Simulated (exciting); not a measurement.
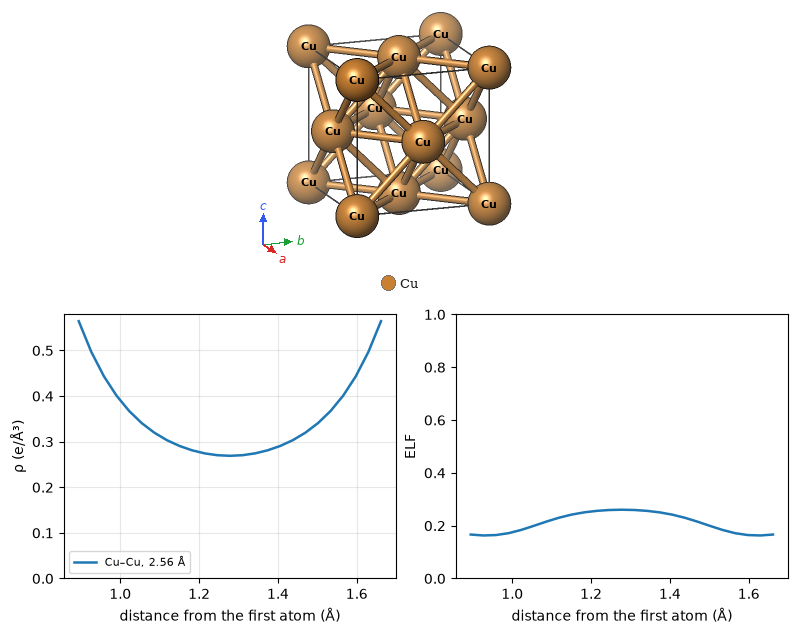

The picture shows: Cu. Total electron density and electron localisation function along straight lines between neighbouring atoms. The curves leave out the atomic cores. The structure is drawn too.

Space group Fm-3m.

The calculation used exciting sodium, Kohn-Sham DFT of a periodic cell, PBE, all-electron LAPW+lo, shipped species files.

Input

```
<input>
  <title>Cu</title>
  <structure speciespath="./" tshift="false">
    <crystal scale="1">
      <basevect>0.000000000000 3.415679970261 3.415679970261</basevect>
      <basevect>3.415679970261 0.000000000000 3.415679970261</basevect>
      <basevect>3.415679970261 3.415679970261 0.000000000000</basevect>
    </crystal>
    <species speciesfile="Cu.xml" rmt="2">
      <atom coord="0.000000000000 0.000000000000 0.000000000000"/>
    </species>
  </structure>
  <groundstate do="fromscratch" ngridk="13 13 13" rgkmax="9" gmaxvr="14" lmaxapw="10" lmaxmat="10" lmaxvr="8" xctype="GGA_PBE" stype="Gaussian" swidth="0.00077174" nempty="12" ValenceRelativity="iora*" epsengy="1e-05" epspot="1e-05" maxscl="60" tforce="true" outputlevel="normal"/>
  <properties>
    <chargedensityplot>
      <plot3d>
        <box grid="13 13 13">
          <origin coord="0 0 0"/>
          <point coord="1 0 0"/>
          <point coord="0 1 0"/>
          <point coord="0 0 1"/>
        </box>
      </plot3d>
    </chargedensityplot>
    <elfplot>
      <plot3d>
        <box grid="13 13 13">
          <origin coord="0 0 0"/>
          <point coord="1 0 0"/>
          <point coord="0 1 0"/>
          <point coord="0 0 1"/>
        </box>
      </plot3d>
    </elfplot>
    <exccplot>
      <plot3d>
        <box grid="13 13 13">
          <origin coord="0 0 0"/>
          <point coord="1 0 0"/>
          <point coord="0 1 0"/>
          <point coord="0 0 1"/>
        </box>
      </plot3d>
    </exccplot>
  </properties>
</input>
```

Run with:

```sh
OMP_NUM_THREADS=1 exciting_smp
```

Below, planes, directions and counts refer to the conventional cell (a = 3.62 Å, b = 3.62 Å, c = 3.62 Å, α = 90.00°, β = 90.00°, γ = 90.00°).

### What can be read from the curves?

Cu–Cu (2.56 Å): the density is about 0.27 e/Å³ at the midpoint; the ELF is about 0.25 at the midpoint: no localised pair shows between them.

The PBE single point behind this took 32 s (wall time) on one thread of Arm Neoverse V2. The host was shared, so the time is rough.
